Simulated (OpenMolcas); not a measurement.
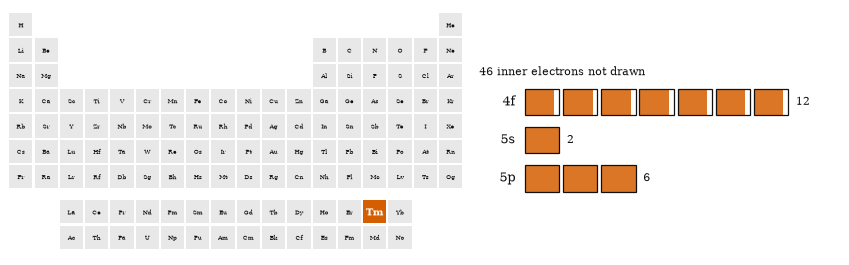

Left, the place of thulium in the periodic table; right, the outer shells of the leading configuration of the lowest level: a box for each of the 2l + 1 orbitals, shaded by the share of the shell that is filled, with the electron count at the right.

**Multiconfigurational calculation for Tm³⁺ (part 1 of 2)**

- system: Tm³⁺, among 6 point charges of −2 e at 2.92 Å, octahedron (Oh), whose field is part of the energies.
- method: state-averaged CASSCF, active space 12 electrons in the shell 4f, basis ANO-RCC-VDZP, DKH2 scalar Hamiltonian, spin-orbit coupling by RASSI with atomic mean-field integrals (OpenMolcas)

### Results in brief

| quantity | value |
| --- | --- |
| outcome | converged |
| energy of the lowest spin-free term | −13559.89771 hartree |
| energy of the lowest spin-orbit level | −13559.92981 hartree |
| largest spread among components of a term | 0.0 cm⁻¹ |
| hardware | 1 thread of Arm Neoverse V2, 24 GiB of memory available, shared host |
| wall time | 9.2 s |

### Notes

Without dynamic correlation the splittings between terms come out too large, often by 20 to 50 %. To bear in mind: point charges have no covalency.

### Input
```
&GATEWAY
Coord
1

Tm 0.0 0.0 0.0
Basis=ANO-RCC-VDZP
Group=XYZ
NoMove
AngMom=0.0 0.0 0.0
AMFI
XField
3 Angstrom 0
2.920000 0.000000 0.000000 -2.000000
0.000000 2.920000 0.000000 -2.000000
0.000000 0.000000 2.920000 -2.000000
&SEWARD
&RASSCF
FileOrb=start.orb
Symmetry=1
Spin=3
nActEl=12 0 0
Inactive=15 12
Ras2=0 7
CIRoot=21 21 1
SDav=21
CIMx=300
Iter=120 100
PrWF=0.3
OrbListing=Nothing
MaxOrb=0
>>> COPY $Project.JobIph JOB001
&RASSCF
FileOrb=start.orb
Symmetry=1
Spin=1
nActEl=12 0 0
Inactive=15 12
Ras2=0 7
CIRoot=28 28 1
SDav=28
CIMx=300
Iter=120 100
PrWF=0.3
OrbListing=Nothing
MaxOrb=0
CIOnly
>>> COPY $Project.JobIph JOB002
&RASSI
NrOfJobIphs=2 21 27
1 2 3 4 5 6 7 8 9 10 11 12 13 14 15 16 17 18 19 20 21
1 2 3 4 5 6 7 8 9 10 11 12 13 14 15 16 17 18 19 20 21 22 23 24 25 26 27
IphNames
JOB001
JOB002
EJob
SpinOrbit
DIPRint=1.0
SOCoupling=1000.0
Subsets=2
Property=9
'ANGMOM' 1 'ANGMOM' 2 'ANGMOM' 3 'MLTPL  1' 1 'MLTPL  1' 2 'MLTPL  1' 3
'AMFI' 1 'AMFI' 2 'AMFI' 3
SOProperty=3
'ANGMOM' 1 'ANGMOM' 2 'ANGMOM' 3
```

The file start.orb holds starting orbitals from an earlier step. A driver script formed the levels outside the program, from RASSI's spin-orbit matrix and the active-space energies, averaged over the components of each term or state.

Launched with:
```bash
OMP_NUM_THREADS=1 MOLCAS_MEM=2252 MOLCAS_PROJECT=a pymolcas a.inp > a.log  # once for each step of the input, in one work folder
```

### Log (extracts)
```
--- SEWARD ---
Basis set label: TM.ANO-RCC...7S6P4D2F1G.

      Electronic valence basis set:
      ------------------
      Associated Effective Charge  69.000000 au
      Associated Actual Charge     69.000000 au
      Nuclear Model: Point charge

      Shell  nPrim  nBasis  Cartesian Spherical Contaminant
         s      25       7        X
         p      22       6        X
         d      15       4                 X
         f      11       2                 X
         g       4       1                 X
                  Relativistic Douglas-Kroll-Hess integrals:
                    - DKH order of Hamiltonian: 2
                    - DKH order of Properties : 0
                  Atomic mean-field integrals
--- RASSCF ---
Wave function specifications:
      -----------------------------

      Number of closed shell electrons          54
      Number of electrons in active shells      12
      Max number of holes in RAS1 space          0
      Max nr of electrons in RAS3 space          0
      Number of inactive orbitals               27
      Number of active orbitals                  7
      Number of secondary orbitals              34
      Spin quantum number                      1.0
      State symmetry                             1
Orbital specifications:
      -----------------------

      Symmetry species                           1   2
                                                ag  au
      Frozen orbitals                            0   0
      Inactive orbitals                         15  12
      Active orbitals                            0   7
      RAS1 orbitals                              0   0
      RAS2 orbitals                              0   7
      RAS3 orbitals                              0   0
      Secondary orbitals                        21  13
      Deleted orbitals                           0   0
      Number of basis functions                 36  32
      Number of CSFs                            21
      Number of root(s) required                21
      Iter CI   SX   CI       RASSCF       Energy    max ROT     max BLB   max BLB  Level Ln srch  Step   QN
          iter iter root      energy       change     param      element    value   shift minimum  type update
 Nr of preliminary CI iterations:   1
      Total energies have been shifted. Add               -13000.00 au
        1   1    7    0  -559.69417906    0.00E+00  -6.46E-02   16  29 2  4.29E-01*  0.02   0.00    SX    NO
        2   1    8    0  -559.72046331   -2.63E-02* -7.33E-02   14  27 2 -4.38E-01*  0.00   0.00    SX    NO
        3   1    7    0  -559.68590933    3.46E-02* -7.55E-02   16  29 2  5.05E-01*  0.02   0.00    SX    NO
        4   1    8    0  -559.68948064   -3.57E-03* -7.90E-02   14  27 2 -4.77E-01*  0.00   0.00    SX    NO
        5   1    7    0  -559.65543733    3.40E-02*  2.46E-02   14  27 2  5.50E-01*  0.04   0.48    LS   YES
        6   1    7    0  -559.82869861   -1.73E-01*  2.97E-02   14  27 2  2.17E-01*  0.00   1.66    SX   YES
        7   1    8    0  -559.84050758   -1.18E-02*  2.50E-02   14  27 2 -1.69E-01*  0.00   0.55    SX   YES
        8   1    7    0  -559.84436820   -3.86E-03* -2.27E-02   14  27 2  1.55E-01*  0.00   0.53    SX   YES
        9   1    8    0  -559.84737854   -3.01E-03*  2.11E-02   14  27 2 -1.38E-01*  0.00   0.52    SX   YES
       10   1    7    0  -559.84850942   -1.13E-03* -2.01E-02   14  27 2  1.35E-01*  0.00   0.51    SX   YES
       11   1    8    0  -559.84986258   -1.35E-03* -1.93E-02   14  27 2 -1.25E-01*  0.00   0.51    SX   YES
       12   1    7    0  -559.85025623   -3.94E-04*  1.88E-02   14  27 2  1.25E-01*  0.00   0.51    SX   YES
       13   1    8    0  -559.85103103   -7.75E-04*  1.84E-02   14  27 2 -1.19E-01*  0.00   0.51    SX   YES
       14   1    7    0  -559.85113347   -1.02E-04*  1.81E-02   14  27 2  1.20E-01*  0.00   0.50    SX   YES
       15   1    8    0  -559.85164922   -5.16E-04*  1.79E-02   14  27 2 -1.15E-01*  0.00   0.51    SX   YES
       16   1    7    0  -559.85161342    3.58E-05* -1.28E-02   14  27 2  1.17E-01*  0.00   0.50    SX   YES
       17   1    7    0  -559.85939006   -7.78E-03*  3.87E-03   14  27 2 -4.99E-02*  0.00   0.70    QN   YES
       18   1    5    0  -559.86117286   -1.78E-03*  3.00E-05   11  24 2  1.71E-04*  0.00   1.00    QN   YES
       19   1    4    0  -559.86117289   -3.76E-08* -4.38E-06   12  25 2  2.29E-05   0.00   1.15    QN   YES
       20   1    3    0  -559.86117290   -7.08E-10  -1.51E-07   16  25 2  6.18E-07   0.00   1.01    QN   YES
      Convergence after 20 iterations
       21   1    3    0  -559.86117290   -3.64E-12  -1.51E-07   16  25 2  1.35E-07   0.00   1.01    QN   YES
      Natural orbitals and occupation numbers for root  1
      sym 2:   1.369682   1.961182   1.669136   2.000000   1.369682   1.669136   1.961182
      Natural orbitals and occupation numbers for root  2
      sym 2:   2.000000   1.960989   1.960989   1.369499   1.369499   1.669512   1.669512
      Natural orbitals and occupation numbers for root  3
      sym 2:   1.357996   1.357996   1.952522   1.689482   2.000000   1.952522   1.689482
::    RASSCF root number  1 Total energy: -13559.89770872
::    RASSCF root number  2 Total energy: -13559.89770872
::    RASSCF root number  3 Total energy: -13559.89770872
::    RASSCF root number  4 Total energy: -13559.89760832
::    RASSCF root number  5 Total energy: -13559.89760832
::    RASSCF root number  6 Total energy: -13559.89722847
::    RASSCF root number  7 Total energy: -13559.89722847
::    RASSCF root number  8 Total energy: -13559.89722847
::    RASSCF root number  9 Total energy: -13559.89700814
::    RASSCF root number 10 Total energy: -13559.89700814
::    RASSCF root number 11 Total energy: -13559.89700814
::    RASSCF root number 12 Total energy: -13559.86135210
::    RASSCF root number 13 Total energy: -13559.86121177
::    RASSCF root number 14 Total energy: -13559.86121177
::    RASSCF root number 15 Total energy: -13559.86121177
::    RASSCF root number 16 Total energy: -13559.86106427
::    RASSCF root number 17 Total energy: -13559.86106427
::    RASSCF root number 18 Total energy: -13559.86106427
::    RASSCF root number 19 Total energy: -13559.72846599
::    RASSCF root number 20 Total energy: -13559.72846599
::    RASSCF root number 21 Total energy: -13559.72846599
--- RASSCF ---
Wave function specifications:
      -----------------------------

      Number of closed shell electrons          54
      Number of electrons in active shells      12
      Max number of holes in RAS1 space          0
      Max nr of electrons in RAS3 space          0
      Number of inactive orbitals               27
      Number of active orbitals                  7
      Number of secondary orbitals              34
      Spin quantum number                      0.0
      State symmetry                             1
Orbital specifications:
      -----------------------

      Symmetry species                           1   2
                                                ag  au
      Frozen orbitals                            0   0
      Inactive orbitals                         15  12
      Active orbitals                            0   7
      RAS1 orbitals                              0   0
      RAS2 orbitals                              0   7
      RAS3 orbitals                              0   0
      Secondary orbitals                        21  13
      Deleted orbitals                           0   0
      Number of basis functions                 36  32
      Number of CSFs                            28
      Number of root(s) required                28
      Iter CI   SX   CI       RASSCF       Energy    max ROT     max BLB   max BLB  Level Ln srch  Step   QN
          iter iter root      energy       change     param      element    value   shift minimum  type update
 Nr of preliminary CI iterations:   1
        1   1    0    0-13559.77617596    0.00E+00   0.00E+00   13  26 2 -5.86E-03*  0.00   0.00    SX    NO
      Natural orbitals and occupation numbers for root  1
      sym 2:   1.332064   1.156026   1.994988   1.995111   1.654979   1.976131   1.890700
      Natural orbitals and occupation numbers for root  2
      sym 2:   1.799661   1.992380   1.213019   1.999817   1.239391   1.764951   1.990781
      Natural orbitals and occupation numbers for root  3
      sym 2:   1.143663   1.985986   1.998077   1.438821   1.539246   1.983171   1.911037
::    RASSCF root number  1 Total energy: -13559.85683015
::    RASSCF root number  2 Total energy: -13559.85683015
::    RASSCF root number  3 Total energy: -13559.85683015
::    RASSCF root number  4 Total energy: -13559.85612923
::    RASSCF root number  5 Total energy: -13559.85612923
::    RASSCF root number  6 Total energy: -13559.85595178
::    RASSCF root number  7 Total energy: -13559.85595178
::    RASSCF root number  8 Total energy: -13559.85595178
::    RASSCF root number  9 Total energy: -13559.85570393
::    RASSCF root number 10 Total energy: -13559.77021323
::    RASSCF root number 11 Total energy: -13559.77021323
::    RASSCF root number 12 Total energy: -13559.76961089
::    RASSCF root number 13 Total energy: -13559.76961089
::    RASSCF root number 14 Total energy: -13559.76961089
::    RASSCF root number 15 Total energy: -13559.74318299
::    RASSCF root number 16 Total energy: -13559.74318299
::    RASSCF root number 17 Total energy: -13559.74313987
::    RASSCF root number 18 Total energy: -13559.74313987
::    RASSCF root number 19 Total energy: -13559.74313987
::    RASSCF root number 20 Total energy: -13559.74300437
::    RASSCF root number 21 Total energy: -13559.74256922
::    RASSCF root number 22 Total energy: -13559.74256922
::    RASSCF root number 23 Total energy: -13559.74256922
::    RASSCF root number 24 Total energy: -13559.74244632
::    RASSCF root number 25 Total energy: -13559.74244632
::    RASSCF root number 26 Total energy: -13559.74244632
::    RASSCF root number 27 Total energy: -13559.74233892
::    RASSCF root number 28 Total energy: -13559.52118393
```

(Continued in part 2.)
